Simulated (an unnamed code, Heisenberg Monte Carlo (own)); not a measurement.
# Gd2SO2: the spin model worked by hand

Given the computed couplings of Gd2SO2, work out by hand what they imply, and check the program's own numbers.

Main program and level: unnamed code; PBEsol with U = 6 eV on Gd f; plane-wave spin-polarised DFT, collinear, default PAW files, exchange couplings from one run's states.

In doubt: couplings from runs with rigid moments are approximate, which bears on exchange couplings and what follows from them.

### 1. The structure

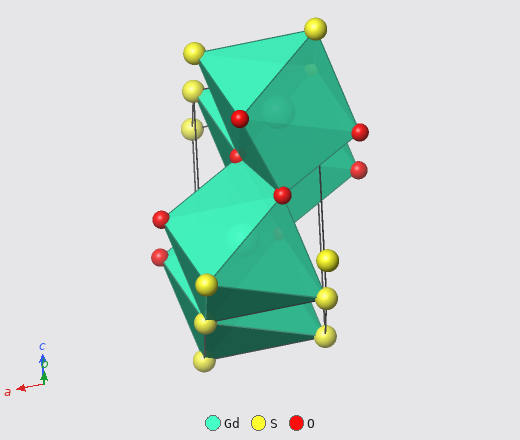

Start, viewed from a free direction; gadolinium teal, sulfur yellow, oxygen red. 1×2×1 cells are drawn. Bonds to atoms that aren't drawn are left out. Some periodic images of atoms are drawn too.

### 2. The couplings

File input.yaml:

```yaml
crystal:
  lattice:
    - [3.851, 0.0, 0.0]
    - [-1.9255, 3.33506383, 0.0]
    - [0.0, 0.0, 6.664]
  atoms:
    - { symbol: Gd, position: [0.6666666667, 0.3333333333, 0.268], spin: 6.9 }
    - { symbol: Gd, position: [0.3333333333, 0.6666666667, 0.732], spin: -6.9 }
    - { symbol: S, position: [0.0, 0.0, 0.0] }
    - { symbol: O, position: [0.3333333333, 0.6666666667, 0.372] }
    - { symbol: O, position: [0.6666666667, 0.3333333333, 0.628] }
magnetization:
  spin_polarized: true
kpoints:
  mp_grid: { grid: [8, 8, 4] }
  band_path:
    path:
      - [0.0, 0.0, 0.0]
      - [0.5, 0.0, 0.0]
      - [0.3333333333, 0.3333333333, 0.0]
      - [0.0, 0.0, 0.0]
      - [0.0, 0.0, 0.5]
      - [0.5, 0.0, 0.5]
      - [0.3333333333, 0.3333333333, 0.5]
    npoints: 11
hamiltonian:
  xc: pbesol
  hubbard:
    sites: [{ species: Gd, l: f, u_eff: 6.0 }]
    projectors: ortho-atomic
scf:
  occupations: { method: fermi_dirac, width: 0.05 }
  lower_state_search: "off"
output:
  write_bands: true
  eigenstates:
    nscf_kmesh: { grid: [8, 8, 4] }
    top_band: c81
    exchange_couplings: { magnetic: [{ species: Gd }] }
checkpoint:
  read: ground.run
```

Command:

```sh
$ dft run input.yaml --threads 4 --pin off --max-ram 8192MiB --backend cpu --events-out ev --progress --plain --runs-dir out
```

Numbers of over 12 decimals in the logs are rounded to 6 here.

The log of the run:

```text
[...]
k-point 1 ↑: bands = [... 23 lower, 8.5030, 10.2222, 10.4337, 10.4337, 14.1596, 14.9257, 14.9257, 15.5745, ... 10 higher]
  k-point 2 ↑: bands = [... 23 lower, 9.1507, 9.5905, 10.4502, 10.4502, 14.2194, 15.0614, 15.0614, 15.6806, ... 10 higher]
  k-point 34 ↓: bands = [... 23 lower, 9.2687, 9.4991, 9.8089, 9.8906, 14.6591, 15.1181, 15.6477, 15.8853, ... 10 higher]
Occupation matrices written to <dir>
[key lines of the parts left out:]
SCF converged after 2 iterations
Magnetization: 0.0000 μB (27.0000 up, 27.0000 down)
Free energy (F): -20472.745516 eV
Fermi energy:    12.196712 eV
```

Wall time 2.4 min (4 threads of Arm Neoverse V2, shared host); peak memory 2.5 GiB; 9.4 min of CPU time.

This run about the antiferromagnetic state, at constrained moments, gave the couplings below. The convention is E = −Σ J_ij e_i·e_j over ordered pairs of unit vectors, so every pair counts twice and J > 0 favours parallel moments. The Gd atoms that carry the moments see the same couplings, so one of them stands for all; s is +1 for neighbours whose moment is parallel in this state and −1 for opposed ones.

| distance (Å) | neighbours z | s | J (meV) |
| --- | --- | --- | --- |
| 3.81 | 3 | -1 | -0.122 |
| 3.85 | 6 | +1 | -0.0868 |
| 4.21 | 3 | -1 | -0.11 |
| 5.42 | 3 | -1 | -0.00441 |
| 5.70 | 3 | -1 | -0.198 |
| 6.65 | 6 | -1 | 0.00107 |
| 6.66 | 8 | +1 | 0.00075 |
| 6.88 | 6 | -1 | 0.00219 |
| 7.70 | 18 | +1 | 0.00151 |

Shells beyond 7.70 Å are left out: from this cut on the running sum stays, over the next shells, within 2.5 % of the sum out to 11.7 Å, so closeness to the program's value is partly built in; the exercise shows the formula.

### 3. The molecular field

In mean field each spin sees h = 2 J₀ m along its own direction, with J₀ = Σ z s J (the 2 comes from counting each pair twice). For classical unit spins m = coth x − 1/x with x = h/k_BT, which is x/3 for small x, so order sets in at k_BT = 2 J₀/3.

| distance (Å) | z × s × J | term (meV) | running J₀ (meV) | 2 J₀/3k_B (K) |
| --- | --- | --- | --- | --- |
| 3.81 | 3 × (-1) × (-0.122) | 0.366 | 0.366 | 2.83 |
| 3.85 | 6 × (+1) × (-0.0868) | -0.521 | -0.155 | -1.20 |
| 4.21 | 3 × (-1) × (-0.11) | 0.33 | 0.175 | 1.36 |
| 5.42 | 3 × (-1) × (-0.00441) | 0.0132 | 0.188 | 1.46 |
| 5.70 | 3 × (-1) × (-0.198) | 0.594 | 0.782 | 6.05 |
| 6.65 | 6 × (-1) × (0.00107) | -0.00642 | 0.776 | 6.00 |
| 6.66 | 8 × (+1) × (0.00075) | 0.006 | 0.782 | 6.05 |
| 6.88 | 6 × (-1) × (0.00219) | -0.0131 | 0.769 | 5.95 |
| 7.70 | 18 × (+1) × (0.00151) | 0.0272 | 0.796 | 6.16 |

With k_B = 0.08617 meV/K: T = 2 × 0.7961 / (3 × 0.08617) = 6.16 K. The program, summing all shells, gives 6.12 K.

### 4. Energies of other orders

The energy of a collinear order is −Σ z s J a spin, with the signs s of that order. Summed by program over every pair out to 11.7 Å, against the free energies of self-consistent runs at a smearing of 0.05 eV (meV a magnetic atom, above «antiferro +−»; q in fractions of the reciprocal vectors of the smallest cell):

| typed order | from the couplings | self-consistent | largest moment (μB) |
| --- | --- | --- | --- |
| antiferro q=(0,1/2,0) +−−+ | 1.00 | 0.643 | 6.87 |
| antiferro q=(0,1/2,1/2) +−+− | 1.20 | 0.800 | 6.87 |
| antiferro q=(0,0,1/2) +−−+ | 1.85 | 1.83 | 6.87 |
| ferro ++ | 2.55 | 2.52 | 6.87 |

### 5. Summary of results

| Quantity | Value |
| --- | --- |
| J₀ from the table | 0.796 meV |
| mean-field temperature by hand | 6.16 K |
| mean-field temperature of the program | 6.12 K |

**Reading.** The table gives J₀ = 0.796 meV and a mean-field temperature of 6.16 K, 0.65 % from the program's value. Summed by distance, the neighbours at 5.70 Å support the order most, with 0.594 meV. The negative terms, 3 of 9, work against the order and lower J₀ by 0.540 meV together. The couplings miss the energies of the other orders by up to 56 %; leaving out the last 1 Å of pairs moves the sums by under 0.01 meV. Fluctuations lower the estimate: 3.41 K by Monte Carlo (own code), smoothed heat-capacity peak and 3.63 K by its susceptibility peak, against 6.12 K in mean field.

To bear in mind: In sibling runs with other settings (the kind of rotation and strain; 1 of 7 at rigid moments) the mean-field temperature, where this order stays the lowest by its couplings, runs from 5.21 to 7.02 K; it is not, or not firmly, in 3 (rigid moments, isotropic strain -2 % and isotropic strain -4 %). This exercise is set only for crystals whose listed pairs give the program's mean-field value within 4 %, so that agreement is no test of the method. Temperatures are for classical spins of fixed length. Couplings of f moments are uncertain: rigid ones can be several times the constrained ones, and both can miss. Leaving out the upper third of the empty bands moves the rigid couplings of this run by 19 % of the largest, so the sums are far from converged. The cell is a database entry; whether it is the phase that this substance takes at low temperature was not checked, so the results belong to this structure alone. The program's own search for lower states was off in the run that this rests on. The 4f shell is half filled, so it carries no orbital moment to first order.

[Logs and program files are shortened in this print: banners, set-up blocks, solver, clock and traceback lines can be left out without a mark of their own.]

[Logs are printed without paths, hosts, clocks, repeated set-up lines and the standing remarks that a program may print on its own settings, such as how far it seeks lower states.]

[Hosts, paths, dates, database ids (printed as entryN), source tags and the programs' standing remarks are cut or masked in the printed files.]

[Where a cell is said to come from a database of computed structures, the database is the Materials Project.]
